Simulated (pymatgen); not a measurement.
# Indexing a cubic powder pattern

A cubic substance gives the powder pattern below with neutrons of 2.41 Å. The first eight lines stand at 2θ = 33.13°, 47.56°, 56.44°, 59.19°, 69.54°, 76.84°, 79.22° and 88.60°. What is the lattice, and how long is the edge of its cell?

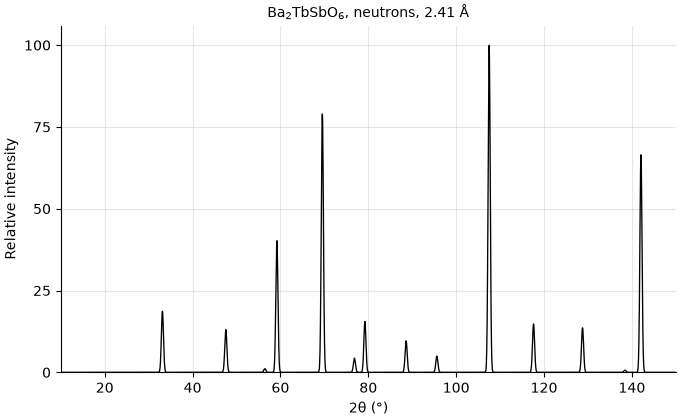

## Working

For a cubic cell sin² θ = λ²(h² + k² + l²)/(4a²), so the values of sin² θ stand to each other as sums of three squares. Divided by the first they become whole only when multiplied by 4:

| 2θ (°) | sin² θ | ratio to the first | × 4 | hkl | a (Å) |
| --- | --- | --- | --- | --- | --- |
| 33.13 | 0.08128 | 1.000 | 4 | 200 | 8.453 |
| 47.56 | 0.16259 | 2.000 | 8 | 220 | 8.452 |
| 56.44 | 0.22360 | 2.751 | 11 | 311 | 8.452 |
| 59.19 | 0.24390 | 3.001 | 12 | 222 | 8.452 |
| 69.54 | 0.32522 | 4.001 | 16 | 400 | 8.452 |
| 76.84 | 0.38616 | 4.751 | 19 | 331 | 8.452 |
| 79.22 | 0.40648 | 5.001 | 20 | 420 | 8.452 |
| 88.60 | 0.48778 | 6.001 | 24 | 422 | 8.452 |

The sums 4, 8, 11, 12, 16, 19, 20, 24 belong to indices that are all even or all odd ((200), (220), (311), (222), (400), (331), (420), (422)), which marks a face-centred lattice. Each line then gives a = λ√(h² + k² + l²)/(2 sin θ); the mean is 8.452 Å. The lines were computed for Ba₂TbSbO₆ (space group Fm3̄m) with a = 8.452 Å. Lines under 0.5 % of the strongest are left out.

Run time: 1.5 s on 1 thread of Arm Neoverse V1, shared host (pymatgen, neutron powder pattern, Ba2TbSbO6).
